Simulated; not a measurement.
# HgSbS: from a guess to a relaxed structure

Where does this trial cell of HgSbS go when cell and atoms are let free?

Program: an electronic-structure code. Level of theory: DFT PBE, scalar-relativistic, plane waves, PAW. These are calculated values, not measurements.

## Step 1: The system as given

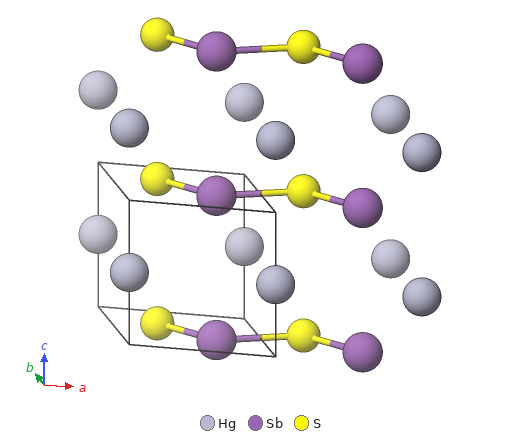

Start, viewed slightly off an axis; mercury light grey, antimony purple, sulfur yellow. 2×1×2 cells are drawn. Atoms on the faces are drawn again on the opposite ones.

Structure file:

```
Hg Sb S
1.0
     4.44473    0.00000    0.00000
    -2.22237    3.84925    0.00000
     0.00000    0.00000    4.30313
Hg Sb S
1 1 1
Direct
  0.00000 0.00000 0.50000
  0.66667 0.33333 0.00000
  0.33333 0.66667 0.00000
```

A structure generator made this guess: species swapped into a database cell of TmNiAs (P-6m2, No. 187), with Hg on the Tm sites, S on the Ni sites and Sb on the As sites. Lengths come from tabulated atomic sizes and are only a guess.

## Step 2: A first look at the guess

input.yaml

```yaml
crystal:
  lattice:
    - [4.44473213, 0.0, 0.0]
    - [-2.22236606, 3.84925094, 0.0]
    - [0.0, 0.0, 4.30313299]
  atoms:
    - { symbol: Hg, position: [0.0, 0.0, 0.5] }
    - { symbol: Sb, position: [0.66666667, 0.33333333, 0.0] }
    - { symbol: S, position: [0.33333333, 0.66666667, 0.0] }
basis:
  ecutwfc: 420
kpoints:
  mp_grid: { grid: [6, 6, 4] }
hamiltonian:
  xc: pbe
scf:
  occupations: { method: gaussian, width: 0.1 }
  lower_state_search: "off"
output:
  forces: true
  stress: true
  eigenvalues: true
```

Started as:

```console
> dft run input.yaml --threads 1 --pin off --max-ram 2560MiB --backend cpu --events-out ev --progress --plain --runs-dir out
```

What it wrote (excerpt; [...] marks lines left out):

```text
Warning: RAYON_NUM_THREADS=1 ignored (pool sized by the plan → 1); use --threads N
[...]
Pseudopotentials: kind: paw
Pseudopotential: Hg, paw, valence charge 20, recommended cutoff 420 eV (normal), Hg.paw
Pseudopotential: Sb, paw, valence charge 15, recommended cutoff 420 eV (normal), Sb.paw
Pseudopotential: S, paw, valence charge 6, recommended cutoff 420 eV (normal), S.paw
Functional definition: PBE
[...]
Crystal: 3 atoms, lattice volume = 73.622 Å³
Basis set: ecut = 420 eV, 1461 PW (Γ), exchange–correlation on 60×60×60 points (8 copies of the dense FFT grid, shifted against one another)
Bands: 25, of which v1, the nominal top of the filled ones, is band 21 counted from 1 (20 counted from 0)
Symmetry: 12 space group operations
[...]
SCF iter   6: F=-21199.148328 eV  HF=-21199.148328 eV  |F-HF|=2.45e-8  |Δ(HF+E_count)|=   3.40e-7  Δρ=1.02e-5  dr2=9.06e-8  ethr=2.44e-10  ⟨swp⟩=7.3  Hψ=2479  notcnv=0
[...]
SCF converged after 6 iterations
Free energy (F): -21199.148328 eV
[...]
E sigma→0 (E₀):  -21199.145816 eV
Entropy (-TS):   -0.005025 eV (-1.675 meV/atom)
Fermi energy:    10.668044 eV
[...]
--- Forces (eV/Å), atoms counted from 1 ---
  atom   1  Hg     0.00000000    -0.00000000     0.00000000
  atom   2  Sb     0.00000000     0.00000000    -0.00000000
  atom   3  S     -0.00000000     0.00000000     0.00000000
[...]
--- Stress (GPa, compression-positive) ---
       10.109407      -0.000000      -0.000000
       -0.000000      10.109407       0.000000
       -0.000000       0.000000       1.410915
  P = ⅓ Tr σ = 7.2099 GPa (72.099 kbar)
--- Band table (eV; the first three rows and the last of 21) ---
[... band rows left out ...]
[...]
```

Run time: 2.9 s. Hardware: 1 thread of Arm Neoverse V2, shared host; peak memory 0.35 GiB.

Read-out: pressure 7.2 GPa, largest force 0.00 eV/Å, gap on this mesh none (metal). A cheap, loose relaxation comes first.

(Continued in part 2 of 3.)
